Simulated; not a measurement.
# C4H7FO: single points with varied inputs

Aim: run C4H7FO under a spread of inputs, and see what each costs and gives.

The runs use an electronic-structure code, Gaussian basis; the settings change from run to run.

**1. The relaxed structure**

An earlier PBE0-D4 in a triple-zeta def2 set relaxation fixed the geometry.

SMILES `C=COC(C)F`, 13 atoms, charge 0, spin multiplicity 1.

Atoms are counted from 1 here; the program's logs count them from 0.

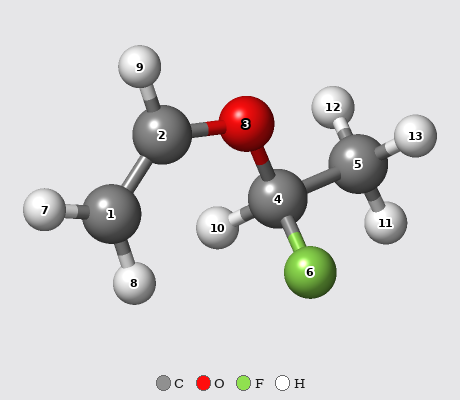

The structure; carbon grey, oxygen red, fluorine green, hydrogen white; atoms are numbered from 1 in the order of the file.

As a file:

```xyz
13

C    -1.9026    1.1206    0.2601
C    -0.6391    1.5160    0.1949
O     0.4782    0.7430    0.1640
C     0.3196   -0.6180   -0.0378
C     1.6572   -1.2204   -0.3458
F    -0.1871   -1.2014    1.1081
H    -2.6786    1.8733    0.2495
H    -2.2000    0.0852    0.3515
H    -0.3614    2.5629    0.1566
H    -0.4250   -0.7908   -0.8249
H     1.5563   -2.2992   -0.4649
H     2.0543   -0.7945   -1.2678
H     2.3487   -1.0114    0.4714
```

**2. PBE0-DH/def2-TZVPD**

Contents of in.yaml:

```yaml
crystal:
  periodic: [false, false, false]
  atoms:
    - {symbol: C, position_ang: [-1.902583, 1.120634, 0.260114]}
    - {symbol: C, position_ang: [-0.639138, 1.515971, 0.194880]}
    - {symbol: O, position_ang: [0.478197, 0.742993, 0.163951]}
    - {symbol: C, position_ang: [0.319591, -0.617990, -0.037844]}
    - {symbol: C, position_ang: [1.657177, -1.220437, -0.345827]}
    - {symbol: F, position_ang: [-0.187108, -1.201402, 1.108120]}
    - {symbol: H, position_ang: [-2.678594, 1.873299, 0.249456]}
    - {symbol: H, position_ang: [-2.200032, 0.085180, 0.351480]}
    - {symbol: H, position_ang: [-0.361381, 2.562938, 0.156594]}
    - {symbol: H, position_ang: [-0.424992, -0.790848, -0.824918]}
    - {symbol: H, position_ang: [1.556337, -2.299214, -0.464887]}
    - {symbol: H, position_ang: [2.054259, -0.794541, -1.267809]}
    - {symbol: H, position_ang: [2.348664, -1.011385, 0.471391]}
basis:
  gaussian: {orbitals: def2-TZVPD}
hamiltonian: {xc: {name: PBE0-DH}}
output: {forces: true}
```

Run with:

```
$ dft run in.yaml --threads 4 --pin off --events-out ev --progress --plain --max-ram 10444MiB
```

The log of the run, shortened:

```text
Functional definition: PBE0-DH
  name "PBE0-DH"
  cite "Brémond & Adamo, J. Chem. Phys. 135, 024106 (2011) doi:10.1063/1.3604569"
  cite "Perdew, Burke & Ernzerhof, Phys. Rev. Lett. 77, 3865 (1996) doi:10.1103/PhysRevLett.77.3865"
[...]
1985 factors; integrals over basis functions are off by at most 1.0e-3 eV
[...]
mean field -9014.49910279 eV, -331.2767317806 hartree, gradient 6.0e-6 eV, S^2 0.000000; 0 other end points of the search recorded, 0 dependent functions left out
6 core orbitals not correlated: weight in the atoms' cores, before any rotation towards them, 1.000 or more for the frozen orbitals, at most 0.000 for the correlated occupied ones
reference -9014.49912864 eV, -331.2767327304 hartree; 18, 18 occupied and 267, 267 virtual orbitals, 1985 factors
second order -37.68694218 eV of doubles, -0.00000000 eV of singles
[...]
Total energy: -9019.20999641 eV, -331.4498539279 hartree
Atom 0 at    -1.902583     1.120634     0.260114 Å, force     0.055025    -0.001108     0.005530 eV/Å
Atom 1 at    -0.639138     1.515971     0.194880 Å, force    -0.002371    -0.016108    -0.008177 eV/Å
Atom 2 at     0.478197     0.742993     0.163951 Å, force    -0.158168    -0.157819    -0.006659 eV/Å
Atom 3 at     0.319591    -0.617990    -0.037844 Å, force    -0.068537     0.041999     0.086448 eV/Å
Atom 4 at     1.657177    -1.220437    -0.345827 Å, force    -0.001160     0.005591     0.016322 eV/Å
Atom 5 at    -0.187108    -1.201402     1.108120 Å, force     0.108381     0.137214    -0.230085 eV/Å
Atom 6 at    -2.678594     1.873299     0.249456 Å, force     0.098351    -0.066260     0.001282 eV/Å
Atom 7 at    -2.200032     0.085180     0.351480 Å, force     0.046880     0.100342    -0.013926 eV/Å
Atom 8 at    -0.361381     2.562938     0.156594 Å, force    -0.042891    -0.124345     0.004831 eV/Å
Atom 9 at    -0.424992    -0.790848    -0.824918 Å, force     0.093285     0.026534     0.113517 eV/Å
Atom 10 at     1.556337    -2.299214    -0.464887 Å, force     0.002995     0.112319     0.016429 eV/Å
Atom 11 at     2.054259    -0.794541    -1.267809 Å, force    -0.052936    -0.039055     0.099031 eV/Å
Atom 12 at     2.348664    -1.011385     0.471391 Å, force    -0.078855    -0.019305    -0.084543 eV/Å
Dipole moment:     0.067059     0.003394    -0.329923 e Å
```

It took 26 s on 4 threads of Arm Neoverse V1, shared host; peak memory 1.2 GiB.

Largest force 0.289 eV/Å, dipole 1.62 D.

**3. BHLYP/pcseg-2**

Changes to in.yaml since step 2:

```diff
@@ -17,4 +17,3 @@
 basis:
-  gaussian: {orbitals: def2-TZVPD}
-hamiltonian: {xc: {name: PBE0-DH}}
-output: {forces: true}
+  gaussian: {orbitals: pcseg-2}
+hamiltonian: {xc: {name: BHLYP}}
```

Same command.

The log of the run:

```text
Functional definition: BHLYP
  name "BHLYP"
  cite "Becke, J. Chem. Phys. 98, 1372 (1993) doi:10.1063/1.464304"
  cite "Becke, Phys. Rev. A 38, 3098 (1988) doi:10.1103/PhysRevA.38.3098"
  cite "Lee, Yang & Parr, Phys. Rev. B 37, 785 (1988) doi:10.1103/PhysRevB.37.785"
  parameter a = 0.5
  exchange = (1 - a)*b88_x + a*exact_x
  correlation = lyp_c
1438 factors; their error is unknown
mean field evaluation 1: about -9017.7973 eV, gradient 5.5e1 eV
mean field evaluation 2: about -9020.4682 eV, gradient 4.2e1 eV
mean field evaluation 4: about -9024.2066 eV, gradient 2.2e0 eV
mean field evaluation 8: about -9024.2157 eV, gradient 8.3e-2 eV
mean field evaluation 16: about -9024.2876 eV, gradient 2.2e-4 eV
mean field -9024.28757355 eV, -331.6364514460 hartree, gradient 6.8e-5 eV, S^2 0.000000; 0 other end points of the search recorded, 0 dependent functions left out
reference -9024.28777585 eV, -331.6364588805 hartree; 24, 24 occupied and 254, 254 virtual orbitals, 1438 factors
Total energy: -9024.28777585 eV, -331.6364588805 hartree
```

Run time: 3.1 s. Hardware: 4 threads of Arm Neoverse V1, shared host.

**4. B3LYP5/6-31G***

Set apart from the defaults: coordinates scaled by 0.96, finite nuclei.

Contents of in.yaml:

```yaml
crystal:
  periodic: [false, false, false]
  atoms:
    - {symbol: C, position_ang: [-1.826479, 1.075809, 0.249709]}
    - {symbol: C, position_ang: [-0.613573, 1.455332, 0.187084]}
    - {symbol: O, position_ang: [0.459069, 0.713273, 0.157393]}
    - {symbol: C, position_ang: [0.306807, -0.593270, -0.036331]}
    - {symbol: C, position_ang: [1.590890, -1.171619, -0.331994]}
    - {symbol: F, position_ang: [-0.179624, -1.153346, 1.063796]}
    - {symbol: H, position_ang: [-2.571450, 1.798367, 0.239478]}
    - {symbol: H, position_ang: [-2.112030, 0.081773, 0.337420]}
    - {symbol: H, position_ang: [-0.346926, 2.460421, 0.150331]}
    - {symbol: H, position_ang: [-0.407992, -0.759214, -0.791921]}
    - {symbol: H, position_ang: [1.494084, -2.207245, -0.446292]}
    - {symbol: H, position_ang: [1.972089, -0.762760, -1.217097]}
    - {symbol: H, position_ang: [2.254718, -0.970929, 0.452535]}
basis:
  gaussian: {orbitals: "6-31G*", nuclear_model: gaussian}
hamiltonian: {xc: {name: B3LYP5}}
output: {forces: true}
```

Same command.

The log of the run, shortened:

```text
Functional definition: B3LYP5
  name "B3LYP5"
  cite "Stephens, Devlin, Chabalowski & Frisch, J. Phys. Chem. 98, 11623 (1994) doi:10.1021/j100096a001"
  cite "Becke, Phys. Rev. A 38, 3098 (1988) doi:10.1103/PhysRevA.38.3098"
  cite "Lee, Yang & Parr, Phys. Rev. B 37, 785 (1988) doi:10.1103/PhysRevB.37.785"
  cite "Vosko, Wilk & Nusair, Can. J. Phys. 58, 1200 (1980) doi:10.1139/p80-159"
[...]
1050 factors; integrals over basis functions are off by at most 1.0e-3 eV
[...]
mean field -9019.60405444 eV, -331.4643352935 hartree, gradient 6.0e-5 eV, S^2 0.000000; 0 other end points of the search recorded, 0 dependent functions left out
[...]
reference -9019.60424310 eV, -331.4643422264 hartree; 24, 24 occupied and 80, 80 virtual orbitals, 1050 factors
Total energy: -9019.60424310 eV, -331.4643422264 hartree
[...]
Atom 3 at     0.306807    -0.593270    -0.036331 Å, force    -0.103828    -0.631187    -0.782611 eV/Å
Atom 4 at     1.590890    -1.171619    -0.331994 Å, force     0.656123    -0.420136    -0.384572 eV/Å
Atom 5 at    -0.179624    -1.153346     1.063796 Å, force    -1.257382    -1.482392     2.676875 eV/Å
Atom 6 at    -2.571450     1.798367     0.239478 Å, force    -1.460475     1.253150    -0.022317 eV/Å
Atom 7 at    -2.112030     0.081773     0.337420 Å, force    -0.627417    -1.749853     0.190001 eV/Å
Atom 8 at    -0.346926     2.460421     0.150331 Å, force     0.419997     1.923624    -0.066193 eV/Å
Atom 9 at    -0.407992    -0.759214    -0.791921 Å, force    -1.148027    -0.305028    -1.464662 eV/Å
Atom 10 at     1.494084    -2.207245    -0.446292 Å, force    -0.064609    -1.858036    -0.220099 eV/Å
Atom 11 at     1.972089    -0.762760    -1.217097 Å, force     0.785991     0.657033    -1.559208 eV/Å
Atom 12 at     2.254718    -0.970929     0.452535 Å, force     1.214764     0.323648     1.360797 eV/Å
Dipole moment:     0.067126    -0.004536    -0.259953 e Å
```

Run time: 1.6 s. Hardware: 4 threads of Arm Neoverse V1, shared host.

Largest force 3.308 eV/Å, dipole 1.29 D.

**5. BHLYP/STO-3G**

This run has the search for lower states set to light.

Contents of in.yaml:

```yaml
crystal:
  periodic: [false, false, false]
  atoms:
    - {symbol: C, position_ang: [-1.902583, 1.120634, 0.260114]}
    - {symbol: C, position_ang: [-0.639138, 1.515971, 0.194880]}
    - {symbol: O, position_ang: [0.478197, 0.742993, 0.163951]}
    - {symbol: C, position_ang: [0.319591, -0.617990, -0.037844]}
    - {symbol: C, position_ang: [1.657177, -1.220437, -0.345827]}
    - {symbol: F, position_ang: [-0.187108, -1.201402, 1.108120]}
    - {symbol: H, position_ang: [-2.678594, 1.873299, 0.249456]}
    - {symbol: H, position_ang: [-2.200032, 0.085180, 0.351480]}
    - {symbol: H, position_ang: [-0.361381, 2.562938, 0.156594]}
    - {symbol: H, position_ang: [-0.424992, -0.790848, -0.824918]}
    - {symbol: H, position_ang: [1.556337, -2.299214, -0.464887]}
    - {symbol: H, position_ang: [2.054259, -0.794541, -1.267809]}
    - {symbol: H, position_ang: [2.348664, -1.011385, 0.471391]}
basis:
  gaussian: {orbitals: STO-3G}
hamiltonian: {xc: {name: BHLYP}}
scf: {lower_state_search: light}
output: {forces: true}
```

Launched as before.

The log of the run, shortened:

```text
Functional definition: BHLYP
  name "BHLYP"
  cite "Becke, J. Chem. Phys. 98, 1372 (1993) doi:10.1063/1.464304"
  cite "Becke, Phys. Rev. A 38, 3098 (1988) doi:10.1103/PhysRevA.38.3098"
  cite "Lee, Yang & Parr, Phys. Rev. B 37, 785 (1988) doi:10.1103/PhysRevB.37.785"
[...]
531 factors; integrals over basis functions are off by at most 3.4e-5 eV
[...]
mean field -8901.67330958 eV, -327.1304603562 hartree, gradient 2.3e-5 eV, S^2 0.000000; 0 other end points of the search recorded, 0 dependent functions left out
[...]
reference -8901.67344921 eV, -327.1304654875 hartree; 24, 24 occupied and 13, 13 virtual orbitals, 531 factors
Total energy: -8901.67344921 eV, -327.1304654875 hartree
Atom 0 at    -1.902583     1.120634     0.260114 Å, force    -0.161566     0.268089     0.039453 eV/Å
Atom 1 at    -0.639138     1.515971     0.194880 Å, force    -1.375386     0.079987     0.004857 eV/Å
[...]
Atom 3 at     0.319591    -0.617990    -0.037844 Å, force    -2.018578    -1.477170     0.381561 eV/Å
Atom 4 at     1.657177    -1.220437    -0.345827 Å, force     1.713951    -0.567404    -0.687205 eV/Å
Atom 5 at    -0.187108    -1.201402     1.108120 Å, force    -0.457155    -0.493352     1.016865 eV/Å
Atom 6 at    -2.678594     1.873299     0.249456 Å, force    -0.189216    -0.036931     0.043229 eV/Å
Atom 7 at    -2.200032     0.085180     0.351480 Å, force    -0.023363    -0.090361    -0.056833 eV/Å
Atom 8 at    -0.361381     2.562938     0.156594 Å, force     0.026736     0.514645    -0.021104 eV/Å
Atom 9 at    -0.424992    -0.790848    -0.824918 Å, force    -0.298548    -0.221996    -0.935371 eV/Å
Atom 10 at     1.556337    -2.299214    -0.464887 Å, force     0.029309    -0.039483    -0.006376 eV/Å
Atom 11 at     2.054259    -0.794541    -1.267809 Å, force     0.099904    -0.043727    -0.013066 eV/Å
Atom 12 at     2.348664    -1.011385     0.471391 Å, force     0.042280    -0.023291    -0.018355 eV/Å
Dipole moment:     0.045831    -0.071001    -0.224403 e Å
```

It took 0.7 s on 4 threads of Arm Neoverse V1, shared host.

Largest force 3.380 eV/Å, dipole 1.15 D.

**6. BLYP/def2-TZVPD**

Changes to in.yaml since step 5:

```diff
@@ -17,5 +17,3 @@
 basis:
-  gaussian: {orbitals: STO-3G}
-hamiltonian: {xc: {name: BHLYP}}
-scf: {lower_state_search: light}
-output: {forces: true}
+  gaussian: {orbitals: def2-TZVPD}
+hamiltonian: {xc: {name: BLYP}}
```

Same command.

The log of the run:

```text
Functional definition: BLYP
  name "BLYP"
  cite "Becke, Phys. Rev. A 38, 3098 (1988) doi:10.1103/PhysRevA.38.3098"
  cite "Lee, Yang & Parr, Phys. Rev. B 37, 785 (1988) doi:10.1103/PhysRevB.37.785"
  parameter beta = 0.0042
  parameter a = 0.04918
  parameter b = 0.132
  parameter c = 0.2533
  parameter d = 0.349
  exchange = b88_x(beta = beta)
  correlation = lyp_c(a = a, b = b, c = c, d = d)
1434 factors; their error is unknown
mean field evaluation 1: about -9011.0945 eV, gradient 8.4e1 eV
mean field evaluation 2: about -8991.4705 eV, gradient 1.2e2 eV
mean field evaluation 4: about -9026.1387 eV, gradient 1.5e1 eV
mean field evaluation 8: about -9026.5462 eV, gradient 3.7e-1 eV
mean field evaluation 16: about -9026.4866 eV, gradient 3.4e-3 eV
mean field -9026.48662214 eV, -331.7172649913 hartree, gradient 4.9e-5 eV, S^2 0.000000; 0 other end points of the search recorded, 0 dependent functions left out
reference -9026.48703892 eV, -331.7172803077 hartree; 24, 24 occupied and 267, 267 virtual orbitals, 1434 factors
Total energy: -9026.48703892 eV, -331.7172803077 hartree
```

Run time: 3.4 s. Hardware: 4 threads of Arm Neoverse V1, shared host.

(Continued in part 2 of 2.)
